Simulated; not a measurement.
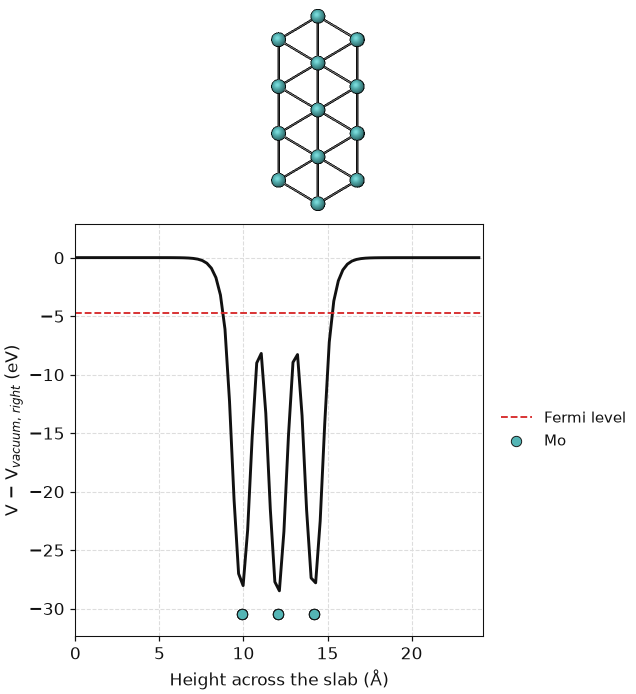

Plane-averaged electrostatic potential energy of an electron across the slab; circles at the bottom mark the heights of the atoms. The structure is drawn too.

System: a (110) slab cut from Mo (Im-3m), 12 atoms in the cell, the slab at its places in the relaxed adsorbed structure.

```
Mo
1.0
     5.42169    0.00000    0.00000
    -1.80723    5.11162    0.00000
     0.00000    0.00000   24.26990
Mo
12
Cartesian
  0.9036 1.2779 8.0000
  0.0000 3.8337 8.0000
  3.6145 1.2779 8.0000
  2.7108 3.8337 8.0000
  1.8054 2.5561 10.1464
  2.7079 0.0016 10.1466
  -0.9018 2.5546 10.1455
  0.0003 0.0001 10.1441
  2.7109 3.8345 12.2776
  3.6135 1.2780 12.2837
  -0.0025 3.8348 12.2916
  0.9018 1.2766 12.3003
```

DFT PBE+D3(BJ), scalar-relativistic, plane waves, PAW, no spin polarisation, 4×4×1 k mesh, Gaussian smearing of 0.1 eV.

Q: Read off the work function of each face.

A: The work function is 4.70 eV, the same on both faces. The two vacuum levels agree, so the slab has no net dipole along its normal.

Q: How thick are slab and vacuum?

A: The outermost atoms are 4.3 Å apart, which leaves 20.0 Å of vacuum in a cell 24.3 Å high.

Time and hardware: the PBE+D3(BJ) single point behind this (12 atoms in its input) took 40 s of wall time on 4 threads of Intel Xeon at 2.5 GHz (Skylake/Cascade Lake), with a peak memory of 1.6 GiB. The host was shared, so the time is rough. The program was a development build.
